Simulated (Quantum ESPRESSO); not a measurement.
# Bands of SnTe along high-symmetry lines

SnTe, cubic, space group Fm3̄m (No. 225); a = 6.302 Å. These bands were calculated in Quantum ESPRESSO with the PBE functional (a plane-wave cutoff of 1197 eV). Dots are the computed points. Zero is the top of the valence band.

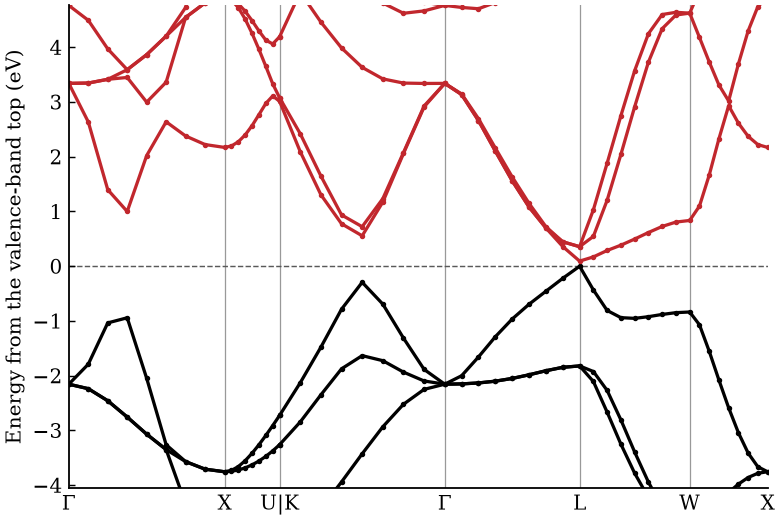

**Where on the path does the valence band peak?** At L.

**Where is the bottom of the conduction band?** At L.

**Is the gap on this path direct, and how large is it?** Direct, 0.09 eV.

The run leaves out spin–orbit coupling, which for Te and Sn splits and shifts bands noticeably.

Wall times in the study that this comes from, which may hold more runs than are used here (Quantum ESPRESSO's pw.x, PBE, SnTe, 2 atoms, cutoff 88 Ry), all on 4 MPI ranks of Arm Neoverse V1, shared host:

| run | k-mesh | wall time |
| --- | --- | --- |
| SCF | 6×6×6 | 17 s |
| bands at fixed density | – | 11 s |

Each time is that of one step. Some steps read the files of earlier runs, which need not all be listed here.

[This study's Quantum ESPRESSO runs used version 7.5.]
